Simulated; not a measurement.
Ti₈H: geometry relaxation (part 1 of 3)

Ti₈H (slab, 18 atoms in the cell), computed with DFT PBE+D3(BJ), scalar-relativistic, plane waves, PAW, no spin polarisation.

The structure derives from an entry of the Crystallography Open Database. The input holds or restrains some coordinates. Forces given for the steps count only the free coordinates. It belongs to a series of runs on one base structure; here: 1 H2 a cell, flat, over a bridge Ti-Ti site.

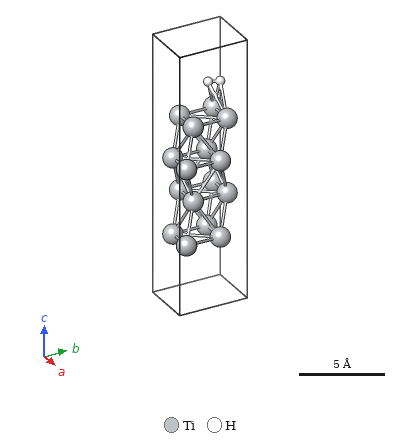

**Figure 1.** The structure as given in the input (ball-and-stick view of the cell of the calculation, with the vacuum cut short, seen slightly off an axis). An atom can appear more than once, as a periodic image.

Input
```yaml
crystal:
  lattice:
    - [5.7729299511, 0.0, 0.0]
    - [-2.8864649755, 4.9995039919, 0.0]
    - [0.0, 0.0, 24.8611234734]
  atoms:
    - { symbol: Ti, position: [0.3333333333, 0.1666666667, 0.3217875495] }
    - { symbol: Ti, position: [0.3333333333, 0.6666666667, 0.3217875495] }
    - { symbol: Ti, position: [0.8333333333, 0.1666666667, 0.3217875495] }
    - { symbol: Ti, position: [0.8333333333, 0.6666666667, 0.3217875495] }
    - { symbol: Ti, position: [0.1666666667, 0.3333333333, 0.4137802207] }
    - { symbol: Ti, position: [0.1666666667, 0.8333333333, 0.4137802207] }
    - { symbol: Ti, position: [0.6666666667, 0.3333333333, 0.4137802207] }
    - { symbol: Ti, position: [0.6666666667, 0.8333333333, 0.4137802207] }
    - { symbol: Ti, position: [0.3333333333, 0.1666666667, 0.5092051933] }
    - { symbol: Ti, position: [0.3333333333, 0.6666666667, 0.5092051933] }
    - { symbol: Ti, position: [0.8333333333, 0.1666666667, 0.5092051933] }
    - { symbol: Ti, position: [0.8333333333, 0.6666666667, 0.5092051933] }
    - { symbol: Ti, position: [0.1666666667, 0.3333333333, 0.5966855388] }
    - { symbol: Ti, position: [0.1666666667, 0.8333333333, 0.5966855388] }
    - { symbol: Ti, position: [0.6666666667, 0.3333333333, 0.5966855388] }
    - { symbol: Ti, position: [0.6666666667, 0.8333333333, 0.5966855388] }
    - { symbol: H, position: [0.4166666667, 0.8333333333, 0.6747190196] }
    - { symbol: H, position: [0.3443646815, 0.6833510694, 0.6747190196] }
basis:
  ecutwfc: 420
kpoints:
  mp_grid: { grid: [4, 4, 1] }
hamiltonian:
  xc: pbe
  dispersion: d3bj
scf:
  occupations: { method: gaussian, width: 0.1 }
output:
  forces: true
  eigenvalues: true
  write_density: true
  write_potential: true
  elf: true
  volumetric_format: npy
relax:
  adjacent_minimum: "off"
  f_tol: 0.04
  max_steps: 100
  constraints: [{ sites: [0, 1, 2, 3, 4, 5, 6, 7] }]
efield:
  axis: 3
  dipole_correction: true
  ramp_width: 0.04
```

Run on 4 threads of Arm Neoverse V1, 24 GiB of memory available, shared host.

Launch command:
```bash
dft run input.yaml --threads 4 --pin off --max-ram 10240MiB --backend cpu --events-out ev --progress --plain --runs-dir out
```

The program's output
```
Engine: dft, aarch64-unknown-linux-gnu
Pseudopotentials: kind: paw
Pseudopotential: Ti, paw, valence charge 12, recommended cutoff 420 eV (normal), Ti.paw
Pseudopotential: H, paw, valence charge 1, recommended cutoff 420 eV (normal), H.paw
Functional definition: PBE
  parameter kappa = 0.804
  parameter beta = 0.06672455060314922
  exchange = pbe_x(kappa = kappa, mu = beta*pi^2/3)
  correlation = pbe_c(beta = beta)
Crystal: 18 atoms, lattice volume = 717.536 Å³
Basis set: ecut = 420 eV, 14027 PW (Γ), exchange–correlation on 80×80×360 points (8 copies of the dense FFT grid, shifted against one another)
Bands: 117, of which v1, the nominal top of the filled ones, is band 97 counted from 1 (96 counted from 0)
Symmetry: 1 space group operations
Space group: P1 (ITA 1), of the structure as read, at distance tolerance 9.0e-5 Å
k-points: 10 of 16 (time reversal used)
Non-local potential: Ti, projectors of the file, l = 0: 3, l = 1: 2, l = 2: 3, l = 3: 1
Non-local potential: H, projectors of the file, l = 0: 2, l = 1: 1
PAW form: soft (Blöchl's): semilocal exchange-correlation on the pseudo side does not see the compensation charge
PAW one-centre angular grid: Ti, 590 points (default); XC on 64 Gauss nodes
PAW one-centre angular grid: H, 110 points (default); XC on 64 Gauss nodes
Initial density: superposition of atomic densities (neutral atoms: chi_scale 0, normalization atom), corrected by the library's trained network
Initial wavefunctions: pseudopotential atomic-orbital guess
Functional: x = pbe(κ = 0.804, μ = 0.2195149727645171), c = pbe(β = 0.06672455060314922)
SCF iter   1: F=—  HF=-40026.759638 eV  |F-HF|=—  |Δ(HF+E_count)|=         —  Δρ=7.09e-3  dr2=1.56e0  ethr=1.77e-3  p=0.093 e·Å  D=2.34e-2 V/Å  ΔV_dip=-0.58 eV  dr2_dipole=1.79e-1  V_vac-E_F(+/−)=3.63/4.22 eV  ⟨swp⟩=9.7  Hψ=5548  notcnv=0
efield: sawtooth ramp at fractional position 0.9783 (placed from the atoms, in the widest stretch of the axis that holds none; the zero of the levels goes with the place), width 0.0400; the density the first Hamiltonian is built on has a dipole p = 0.093 e·Å; the dipole correction subtracts the counter field D = 2.34e-2 V/Å, which shifts the + side's vacuum level by -0.58 eV against the − side's; the planar-averaged density in the ramp window peaks in size at 8.0e-5 e/Å³
preconditioner: auto → LDOS  [metal: Δε(μ)=0.006 eV  Ē_g=2.404 eV  σ=0.100 eV  W_gap=0.03  n_scr=124 (ndim 8)  ℏωp=11.3 eV  f_vac=0.545  D(μ)=27.26/eV (n_scr^D=230)  β→1.0]
SCF iter   2: F=—  HF=-40026.716449 eV  |F-HF|=—  |Δ(HF+E_count)|=   4.32e-2  Δρ=4.72e-3  dr2=6.87e-1  ethr=8.05e-4  p=0.083 e·Å  D=2.09e-2 V/Å  ΔV_dip=-0.52 eV  dr2_dipole=1.73e-2  V_vac-E_F(+/−)=3.96/4.48 eV  ⟨swp⟩=2.0  Hψ=1842  notcnv=0  defer=38
SCF iter   3: F=—  HF=-40026.699619 eV  |F-HF|=—  |Δ(HF+E_count)|=   1.68e-2  Δρ=1.14e-3  dr2=2.89e-2  ethr=3.54e-4  p=0.088 e·Å  D=2.22e-2 V/Å  ΔV_dip=-0.55 eV  dr2_dipole=1.78e-3  V_vac-E_F(+/−)=3.93/4.48 eV  ⟨swp⟩=2.0  Hψ=1527  notcnv=0  defer=38
SCF iter   4: F=—  HF=-40026.699527 eV  |F-HF|=—  |Δ(HF+E_count)|=   9.12e-5  Δρ=4.02e-4  dr2=4.31e-3  ethr=1.49e-5  p=0.090 e·Å  D=2.28e-2 V/Å  ΔV_dip=-0.57 eV  dr2_dipole=9.69e-4  V_vac-E_F(+/−)=3.95/4.52 eV  ⟨swp⟩=2.1  Hψ=1512  notcnv=0  defer=23
SCF iter   5: F=—  HF=-40026.699838 eV  |F-HF|=—  |Δ(HF+E_count)|=   3.11e-4  Δρ=1.54e-4  dr2=4.72e-4  ethr=2.22e-6  p=0.092 e·Å  D=2.32e-2 V/Å  ΔV_dip=-0.58 eV  dr2_dipole=2.14e-5  V_vac-E_F(+/−)=3.96/4.53 eV  ⟨swp⟩=2.1  Hψ=1307  notcnv=0  defer=23
SCF iter   6: F=-40026.699923 eV  HF=-40026.699925 eV  |F-HF|=2.57e-6  |Δ(HF+E_count)|=   8.71e-5  Δρ=5.32e-5  dr2=2.94e-5  ethr=2.06e-8  p=0.093 e·Å  D=2.35e-2 V/Å  ΔV_dip=-0.58 eV  dr2_dipole=1.45e-6  V_vac-E_F(+/−)=3.96/4.54 eV  ⟨swp⟩=23.3  Hψ=12351  notcnv=0
SCF 1 converged in 6 iterations: F = -40026.699923 eV  dr2 = 2.94e-5
  Residual-converged pass: ⟨swp⟩=1.1  Hψ=1211  notcnv=0  max |occ|·‖R‖ = 7.0e-9 eV (tolerance 1.0e-8 eV)  dr2=2.94e-5  dr2_onsite=1.50e-6  max |Δocc| = 2.8e-11
  greatest PAW one-centre occupation: 0.999 electrons in one spin orbital (limit 2), on the Ti atom at site 6 (counted from 0), in its partial waves of l = 0
relax step   1: F+E_penalty+E_count = -40026.69992252 eV  Δ(F+E_penalty+E_count) = +0.000e0 eV  max|allowed force component| = 2.059e0 eV/Å  Δτ_max = 0.0000 Å  (6 SCF iters, dr2 threshold 4.00e-5 eV, accepted)
Initial density: handed on by an earlier stage of this run
Initial wavefunctions: those handed on with the density
SCF iter   1: F=—  HF=-40027.156552 eV  |F-HF|=—  |Δ(HF+E_count)|=         —  Δρ=9.97e-3  dr2=6.04e0  ethr=3.10e-3  p=0.093 e·Å  D=2.35e-2 V/Å  ΔV_dip=-0.58 eV  dr2_dipole=1.90e0  V_vac-E_F(+/−)=3.97/4.56 eV  ⟨swp⟩=3.4  Hψ=2671  notcnv=0  defer=26
efield: sawtooth ramp at fractional position 0.9783 (handed on by an earlier solve), width 0.0400; the density the first Hamiltonian is built on has a dipole p = 0.093 e·Å; the dipole correction subtracts the counter field D = 2.35e-2 V/Å, which shifts the + side's vacuum level by -0.58 eV against the − side's; the planar-averaged density in the ramp window peaks in size at 3.6e-6 e/Å³
preconditioner: auto → LDOS  [metal: Δε(μ)=0.005 eV  Ē_g=2.409 eV  σ=0.100 eV  W_gap=0.03  n_scr=124 (ndim 8)  ℏωp=11.3 eV  f_vac=0.545  D(μ)=26.52/eV (n_scr^D=218)  β→1.0]
SCF iter   2: F=—  HF=-40027.030948 eV  |F-HF|=—  |Δ(HF+E_count)|=   1.26e-1  Δρ=4.21e-3  dr2=6.72e-1  ethr=3.10e-3  p=0.068 e·Å  D=1.72e-2 V/Å  ΔV_dip=-0.43 eV  dr2_dipole=1.21e-1  V_vac-E_F(+/−)=4.10/4.53 eV  ⟨swp⟩=2.0  Hψ=1739  notcnv=0  defer=41
SCF iter   3: F=—  HF=-40027.011647 eV  |F-HF|=—  |Δ(HF+E_count)|=   1.93e-2  Δρ=1.46e-3  dr2=5.07e-2  ethr=3.47e-4  p=0.077 e·Å  D=1.95e-2 V/Å  ΔV_dip=-0.49 eV  dr2_dipole=1.42e-4  V_vac-E_F(+/−)=4.05/4.54 eV  ⟨swp⟩=2.0  Hψ=1582  notcnv=0  defer=59
SCF iter   4: F=—  HF=-40027.007416 eV  |F-HF|=—  |Δ(HF+E_count)|=   4.23e-3  Δρ=2.77e-4  dr2=1.22e-3  ethr=2.61e-5  p=0.075 e·Å  D=1.89e-2 V/Å  ΔV_dip=-0.47 eV  dr2_dipole=1.11e-4  V_vac-E_F(+/−)=4.07/4.54 eV  ⟨swp⟩=2.3  Hψ=1515  notcnv=0  defer=55
SCF iter   5: F=—  HF=-40027.007506 eV  |F-HF|=—  |Δ(HF+E_count)|=   9.02e-5  Δρ=1.23e-4  dr2=2.72e-4  ethr=6.27e-7  p=0.074 e·Å  D=1.88e-2 V/Å  ΔV_dip=-0.47 eV  dr2_dipole=2.82e-5  V_vac-E_F(+/−)=4.07/4.54 eV  ⟨swp⟩=3.0  Hψ=1600  notcnv=0  defer=55
SCF iter   6: F=-40027.007492 eV  HF=-40027.007515 eV  |F-HF|=2.28e-5  |Δ(HF+E_count)|=   8.52e-6  Δρ=3.95e-5  dr2=3.32e-5  ethr=5.15e-8  p=0.074 e·Å  D=1.88e-2 V/Å  ΔV_dip=-0.47 eV  dr2_dipole=5.80e-6  V_vac-E_F(+/−)=4.07/4.54 eV  ⟨swp⟩=24.1  Hψ=11772  notcnv=0
SCF 2 converged in 6 iterations: F = -40027.007492 eV  dr2 = 3.32e-5
  Residual-converged pass: ⟨swp⟩=1.0  Hψ=1210  notcnv=0  max |occ|·‖R‖ = 7.0e-9 eV (tolerance 1.0e-8 eV)  dr2=3.32e-5  dr2_onsite=7.80e-7  max |Δocc| = 6.8e-11
relax step   2: F+E_penalty+E_count = -40027.00749216 eV  Δ(F+E_penalty+E_count) = -3.076e-1 eV  max|allowed force component| = 1.541e0 eV/Å  Δτ_max = 0.1950 Å  (6 SCF iters, dr2 threshold 1.00e-4 eV, accepted)
[... from here on the SCF iterations and repeated set-up lines of each step are left out, up to the last step ...]
SCF 3 converged in 6 iterations: F = -40027.253428 eV  dr2 = 2.28e-5
relax step   3: F+E_penalty+E_count = -40027.25342807 eV  Δ(F+E_penalty+E_count) = -2.459e-1 eV  max|allowed force component| = 1.305e0 eV/Å  Δτ_max = 0.1956 Å  (6 SCF iters, dr2 threshold 1.00e-4 eV, accepted)
SCF 4 converged in 7 iterations: F = -40027.562855 eV  dr2 = 2.83e-6
relax step   4: F+E_penalty+E_count = -40027.56285539 eV  Δ(F+E_penalty+E_count) = -3.094e-1 eV  max|allowed force component| = 1.126e0 eV/Å  Δτ_max = 0.1904 Å  (7 SCF iters, dr2 threshold 1.00e-4 eV, accepted)
SCF 5 converged in 7 iterations: F = -40028.000941 eV  dr2 = 7.88e-6
relax step   5: F+E_penalty+E_count = -40028.00094057 eV  Δ(F+E_penalty+E_count) = -4.381e-1 eV  max|allowed force component| = 1.282e0 eV/Å  Δτ_max = 0.1948 Å  (7 SCF iters, dr2 threshold 1.00e-4 eV, accepted)
SCF 6 converged in 6 iterations: F = -40028.406362 eV  dr2 = 4.07e-5
relax step   6: F+E_penalty+E_count = -40028.40636232 eV  Δ(F+E_penalty+E_count) = -4.054e-1 eV  max|allowed force component| = 1.073e0 eV/Å  Δτ_max = 0.1955 Å  (6 SCF iters, dr2 threshold 1.00e-4 eV, accepted)
SCF 7 converged in 6 iterations: F = -40028.618584 eV  dr2 = 5.24e-5
relax step   7: F+E_penalty+E_count = -40028.61858425 eV  Δ(F+E_penalty+E_count) = -2.122e-1 eV  max|allowed force component| = 3.899e-1 eV/Å  Δτ_max = 0.1950 Å  (6 SCF iters, dr2 threshold 1.00e-4 eV, accepted)
SCF 8 converged in 8 iterations: F = -40028.671527 eV  dr2 = 3.19e-6
relax step   8: F+E_penalty+E_count = -40028.67152724 eV  Δ(F+E_penalty+E_count) = -5.294e-2 eV  max|allowed force component| = 1.330e-1 eV/Å  Δτ_max = 0.2000 Å  (8 SCF iters, dr2 threshold 2.01e-5 eV, accepted)
SCF 9 converged in 8 iterations: F = -40028.681690 eV  dr2 = 3.52e-7
relax step   9: F+E_penalty+E_count = -40028.68168973 eV  Δ(F+E_penalty+E_count) = -1.016e-2 eV  max|allowed force component| = 1.109e-1 eV/Å  Δτ_max = 0.0780 Å  (8 SCF iters, dr2 threshold 2.06e-6 eV, accepted)
SCF 10 converged in 8 iterations: F = -40028.687531 eV  dr2 = 5.71e-8
relax step  10: F+E_penalty+E_count = -40028.68753079 eV  Δ(F+E_penalty+E_count) = -5.841e-3 eV  max|allowed force component| = 4.202e-2 eV/Å  Δτ_max = 0.0402 Å  (8 SCF iters, accepted)
SCF iter   1: F=—  HF=-40028.688177 eV  |F-HF|=—  |Δ(HF+E_count)|=         —  Δρ=4.12e-4  dr2=7.03e-3  ethr=5.56e-5  p=0.040 e·Å  D=1.02e-2 V/Å  ΔV_dip=-0.25 eV  dr2_dipole=1.91e-3  V_vac-E_F(+/−)=4.30/4.56 eV  ⟨swp⟩=2.0  Hψ=1863  notcnv=0  defer=13
efield: sawtooth ramp at fractional position 0.9783 (handed on by an earlier solve), width 0.0400; the density the first Hamiltonian is built on has a dipole p = 0.040 e·Å; the dipole correction subtracts the counter field D = 1.02e-2 V/Å, which shifts the + side's vacuum level by -0.25 eV against the − side's; the planar-averaged density in the ramp window peaks in size at 4.2e-6 e/Å³
preconditioner: auto → LDOS  [metal: Δε(μ)=0.005 eV  Ē_g=2.395 eV  σ=0.100 eV  W_gap=0.03  n_scr=124 (ndim 8)  ℏωp=11.3 eV  f_vac=0.552  D(μ)=25.92/eV (n_scr^D=206)  β→1.0]
SCF iter   2: F=—  HF=-40028.687981 eV  |F-HF|=—  |Δ(HF+E_count)|=   1.96e-4  Δρ=2.55e-4  dr2=1.00e-3  ethr=3.62e-6  p=0.041 e·Å  D=1.02e-2 V/Å  ΔV_dip=-0.25 eV  dr2_dipole=3.34e-6  V_vac-E_F(+/−)=4.30/4.55 eV  ⟨swp⟩=2.0  Hψ=1655  notcnv=0  defer=13
SCF iter   3: F=—  HF=-40028.687926 eV  |F-HF|=—  |Δ(HF+E_count)|=   5.47e-5  Δρ=1.01e-4  dr2=2.43e-4  ethr=5.18e-7  p=0.041 e·Å  D=1.02e-2 V/Å  ΔV_dip=-0.25 eV  dr2_dipole=2.46e-5  V_vac-E_F(+/−)=4.30/4.55 eV  ⟨swp⟩=2.7  Hψ=2084  notcnv=0  defer=13
SCF iter   4: F=—  HF=-40028.687915 eV  |F-HF|=—  |Δ(HF+E_count)|=   1.09e-5  Δρ=2.43e-5  dr2=1.55e-5  ethr=1.25e-7  p=0.041 e·Å  D=1.02e-2 V/Å  ΔV_dip=-0.25 eV  dr2_dipole=2.17e-6  V_vac-E_F(+/−)=4.30/4.55 eV  ⟨swp⟩=2.0  Hψ=1370  notcnv=0  defer=13
SCF iter   5: F=—  HF=-40028.688034 eV  |F-HF|=—  |Δ(HF+E_count)|=   1.18e-4  Δρ=8.58e-6  dr2=1.44e-6  ethr=8.01e-9  p=0.041 e·Å  D=1.02e-2 V/Å  ΔV_dip=-0.25 eV  dr2_dipole=6.30e-8  V_vac-E_F(+/−)=4.30/4.55 eV  ⟨swp⟩=2.0  Hψ=1297  notcnv=0  defer=13
SCF iter   6: F=—  HF=-40028.688034 eV  |F-HF|=—  |Δ(HF+E_count)|=   5.32e-7  Δρ=3.56e-6  dr2=2.09e-7  ethr=7.42e-10  p=0.041 e·Å  D=1.03e-2 V/Å  ΔV_dip=-0.26 eV  dr2_dipole=2.06e-9  V_vac-E_F(+/−)=4.30/4.55 eV  ⟨swp⟩=2.0  Hψ=1444  notcnv=0  defer=13
SCF iter   7: F=-40028.688034 eV  HF=-40028.688034 eV  |F-HF|=1.42e-8  |Δ(HF+E_count)|=   8.50e-8  Δρ=1.41e-6  dr2=2.85e-8  ethr=5.15e-11  p=0.041 e·Å  D=1.03e-2 V/Å  ΔV_dip=-0.26 eV  dr2_dipole=2.75e-10  V_vac-E_F(+/−)=4.30/4.55 eV  ⟨swp⟩=17.8  Hψ=8695  notcnv=0
SCF 11 converged in 7 iterations: F = -40028.688034 eV  dr2 = 2.85e-8
relax step  11: F+E_penalty+E_count = -40028.68803425 eV  Δ(F+E_penalty+E_count) = -5.035e-4 eV  max|allowed force component| = 6.325e-3 eV/Å  Δτ_max = 0.0100 Å  (7 SCF iters, accepted)
```

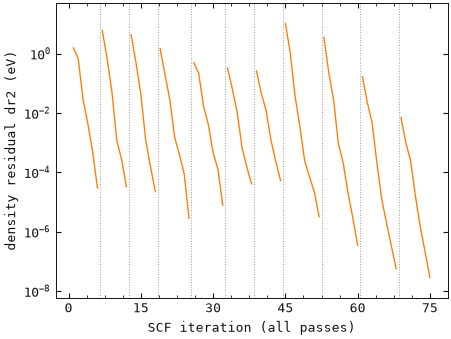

**Figure 2.** Convergence of the self-consistent field: density residual dr2 against the SCF iteration. The dotted lines part the SCF passes of the relaxation: geometry steps, rejected trials and re-solves on a re-selected basis. The 11 passes take 6 to 8 iterations each, 75 in all.

Run time: the PBE+D3(BJ) relaxation behind this (18 atoms in its input) took 6.9 min of wall time on 4 threads of Arm Neoverse V1. The machine was shared, so the time is rough. The program was a development build.
